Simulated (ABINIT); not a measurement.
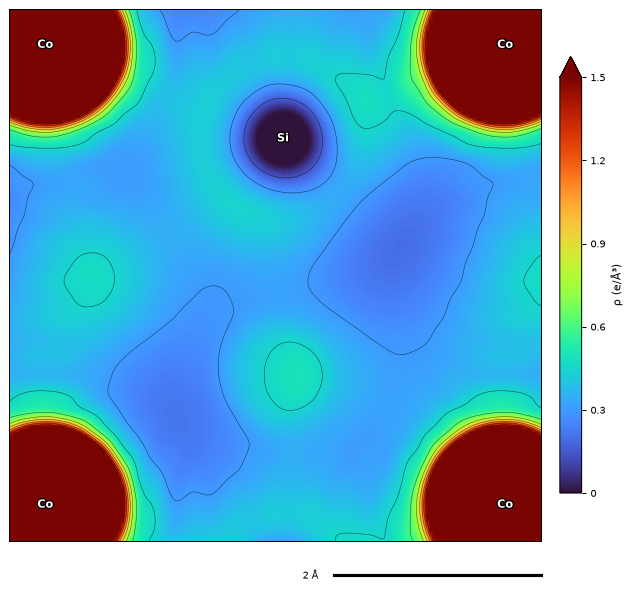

Figure 1: CoSi. Valence electron density on the (010) plane of the conventional cell.

Space group P2₁3; spin-polarised.

The calculation used Kohn-Sham DFT of a periodic cell, PBE, JTH PAW PBE v2.0 (ABINIT 10.8.3).

In a PAW calculation such maps are meaningful between the atoms, not at the nuclei.

```cif
data_structure
_symmetry_space_group_name_H-M 'P 1'
_symmetry_Int_Tables_number 1
_cell_length_a 4.4380
_cell_length_b 4.4380
_cell_length_c 4.4380
_cell_angle_alpha 90.000
_cell_angle_beta 90.000
_cell_angle_gamma 90.000
_cell_volume 87.41
loop_
_atom_site_label
_atom_site_type_symbol
_atom_site_fract_x
_atom_site_fract_y
_atom_site_fract_z
_atom_site_occupancy
Co1 Co 0.86000 0.64000 0.36000 1
Co2 Co 0.64000 0.36000 0.86000 1
Co3 Co 0.36000 0.86000 0.64000 1
Co4 Co 0.14000 0.14000 0.14000 1
Si1 Si 0.15700 0.34300 0.65700 1
Si2 Si 0.34300 0.65700 0.15700 1
Si3 Si 0.65700 0.15700 0.34300 1
Si4 Si 0.84300 0.84300 0.84300 1
```

**Interpret the plot.**

Atoms in the plane: Co and Si. Atoms just off the plane (Si, 0.9 Å away) can leave unmarked features too. Co–Si (2.33 Å): ρ is about 0.47 e/Å³ halfway. Co–Si (2.47 Å): the density is about 0.39 e/Å³ at the midpoint. Between the atoms the lowest density in this plane is 0.2 e/Å³.

Time and hardware: the PBE single point behind this (8 atoms in its input) took 6.2 min of wall time on 4 MPI ranks of Arm Neoverse V2. The command was `mpirun --bind-to none -np 4 abinit run.abi > log 2>&1`. The host was shared, so the time is rough.
